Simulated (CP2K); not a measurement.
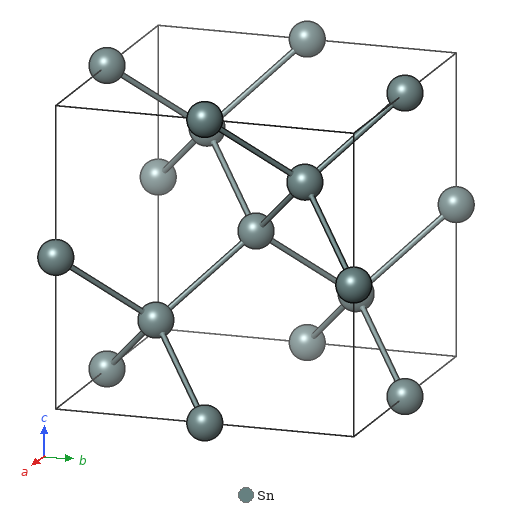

System: Sn, space group Fd-3m (No. 227). The picture shows the conventional cell.

The given structure:
```
CELL_PARAMETERS angstrom
4.57264 0.00000 0.00000
2.28632 3.96002 0.00000
2.28632 1.32001 3.73354
ATOMIC_POSITIONS crystal
Sn 0.75000 0.75000 0.75000
Sn 0.50000 0.50000 0.50000
```

How it was computed, with CP2K 2026.2: DFT in Gaussian orbitals with a plane-wave density, no spin polarisation; energies at scaled volumes of the given cell, shape and fractions fixed, counted from the fit's minimum, third-order Birch-Murnaghan fit. Level: r2SCAN.

k mesh 7×7×7; occupations Fermi–Dirac; smearing width 0.05 eV; potentials GTH SCAN with UZH TZVP basis; density cutoff 9184 eV; program settings ngrids 4, basis sets Sn TZVP-MOLOPT-SCAN-GTH-q4, cutoff ry 675 Ry, rel cutoff ry 60 Ry.

Predict the energy and pressure against volume. The volume takes the values 31.77, 32.45, 33.13, 33.80, 34.48, 35.16, 35.83 Å³/atom.

A third-order Birch–Murnaghan fit gives V0 = 33.20 Å³/atom, B0 = 44.2 GPa and B′ = 4.6. The energy is 9.22 meV/atom at volume 31.77 Å³/atom and 24.96 meV/atom at 35.83 Å³/atom; the lowest computed point is at volume 33.13 Å³/atom (0.03 meV/atom), and no other minimum shows. The pressure falls from 2.19 GPa at volume 31.77 Å³/atom to −2.85 GPa at 35.83 Å³/atom, and changes sign near 33.19 Å³/atom.

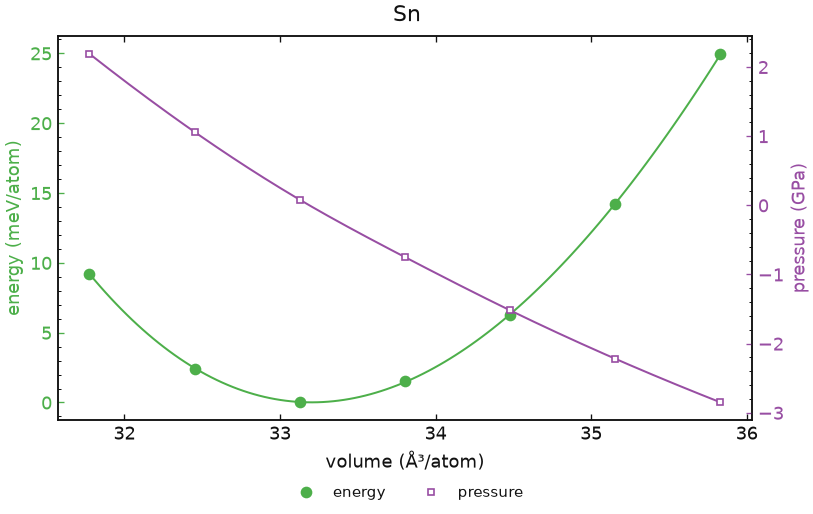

Run time: the r2SCAN equation of state behind this (2 atoms in its input) needed 4.1 min of wall time on one thread of Intel Xeon 6975P-C (Granite Rapids). The host was shared, so the time is rough.
